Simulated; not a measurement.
# CH₄Si (triplet): inputs that go wrong at distance C1–H5 along a hydrogen transfer = 1.090 Å

2 inputs are run for CH₄Si (triplet) as typed; the log has to tell whether the result can be used and what must change.

Program: an electronic-structure code, Gaussian basis. Level of theory: the settings change from run to run. These are calculated values, not measurements.

### 1 What is computed

The geometry derives from fragments relaxed apart (PBE0/def2-TZVP) and kept rigid, so it is no stationary point. A hydrogen atom is moved between rigid fragments.

6 atoms, charge 0, spin multiplicity 3.

Atoms are counted from 1 here; the program's logs count them from 0.

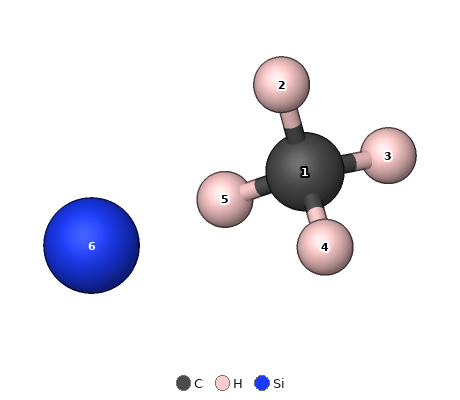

The structure; carbon dark grey, hydrogen pink, silicon blue; atoms are numbered from 1 in the order of the file.

### 2 Input 1

Contents of in.yaml:

```yaml
crystal:
  periodic: [false, false, false]
  atoms:
    - {symbol: C, position_ang: [-1.849541, 0.000000, 0.000000]}
    - {symbol: H, position_ang: [-2.212747, 1.027301, 0.000000]}
    - {symbol: H, position_ang: [-2.212747, -0.513650, 0.889668]}
    - {symbol: H, position_ang: [-2.212747, -0.513650, -0.889669]}
    - {symbol: H, position_ang: [-0.759924, 0.000000, 0.000000]}
    - {symbol: Si, position_ang: [1.056459, 0.000000, 0.000000]}
basis:
  gaussian: {orbitals: STO-3G, fitting: {mean_field: def2-universal-jkfit}}
magnetization: {spin_polarized: false, initial_magnetization: 2}
correlation: {active_space: {ras: {orbitals: [5, 2, 5], electrons: 32, max_holes: 2, max_particles: 2}, fixed_orbitals: true}}
```

Command:

```bash
> dft run in.yaml --threads 1 --pin off --events-out ev --progress --plain --max-ram 2393MiB
```

Log:

```text
Functional definition: HF
  name "HF"
  cite "Fock, Z. Phys. 61, 126 (1930) doi:10.1007/BF01340294"
  parent pbe
  exchange = exact_x
  correlation = 0
275 factors; integrals over basis functions are off by at most 7.5e-3 eV
mean field evaluation 1: about -8848.1160 eV, gradient 8.4e0 eV
mean field evaluation 2: about -8848.4419 eV, gradient 2.3e0 eV
mean field evaluation 4: about -8848.4632 eV, gradient 3.9e-2 eV
mean field evaluation 8: about -8848.0407 eV, gradient 5.6e-4 eV
mean field evaluation 16: about -8848.4629 eV, gradient 2.3e-1 eV
mean field evaluation 32: about -8848.0407 eV, gradient 2.3e-4 eV
mean field -8848.46316988 eV, -325.1750237895 hartree, gradient 5.8e-6 eV, S^2 2.000000; 6 other end points of the search recorded, 0 dependent functions left out
reference -8848.46316988 eV, -325.1750237895 hartree; 13, 11 occupied and 5, 7 virtual orbitals, 275 factors
Error: 32 electrons in 12 orbitals form no window around the highest filled level of the reference
```

Wall time 0.15 s (1 thread of Arm Neoverse V2, shared host).

**Diagnosis.** The run stopped with an error. The electron count of the restricted space is wrong. Cure: count the correlated electrons again.

### 3 Input 2

Contents of in.yaml:

```yaml
crystal:
  periodic: [false, false, false]
  atoms:
    - {symbol: C, position_ang: [-1.849541, 0.000000, 0.000000]}
    - {symbol: H, position_ang: [-2.212747, 1.027301, 0.000000]}
    - {symbol: H, position_ang: [-2.212747, -0.513650, 0.889668]}
    - {symbol: H, position_ang: [-2.212747, -0.513650, -0.889669]}
    - {symbol: H, position_ang: [-0.759924, 0.000000, 0.000000]}
    - {symbol: Si, position_ang: [1.056459, 0.000000, 0.000000]}
basis:
  gaussian: {orbitals: "6-31G*", point_charges: [{charge: 0.50, position_ang: [5.955, -0.397, 0.174]}]}
magnetization: {spin_polarized: false, initial_magnetization: 2}
hamiltonian: {xc: {name: PBE}}
correlation: {method: ccsd, electrons: outside_noble_gas}
multiplicity: 3
```

Launched as before.

Log:

```text
Error: YAML parse error: error: line 15 column 1: unknown field `multiplicity`, expected one of crystal, accuracy, basis, kpoints, hamiltonian, magnetization, projection, total_charge, correlation, batch, efield, external_charges, scf, relax, neb, saddle, md, ramp, phonons, dielectric, real_time, elastic, magnetic_configurations, gw, evaluate, workflow, output, checkpoint, execution
  --> <input>:15:1
   |
13 | hamiltonian: {xc: {name: PBE}}
14 | correlation: {method: ccsd, electrons: outside_noble_gas}
15 | multiplicity: 3
   | ^ unknown field `multiplicity`, expected one of crystal, accuracy, basis, kpoints, hamiltonian, magnetization, projection, total_charge, correlation, batch, efield, external_charges, scf, relax, neb, saddle, md, ramp, phonons, dielectric, real_time, elastic, magnetic_configurations, gw, evaluate, workflow, output, checkpoint, execution
```

Run time: 0.03 s. Hardware: 1 thread of Arm Neoverse V2, shared host.

Diagnosis: The run was refused. The input holds a key that the program doesn't read here. Fix: remove it or spell it as the reference does.

### 4 Summary

| input | level | ended | cause | time |
| --- | --- | --- | --- | --- |
| 1 | CISD/STO-3G | stopped by an error | the electron count of the restricted space is wrong | 0.15 s |
| 2 | CCSD/6-31G* | refused | the input holds a key that the program doesn't read here | 0.03 s |

1 stopped by an error, 1 refused.
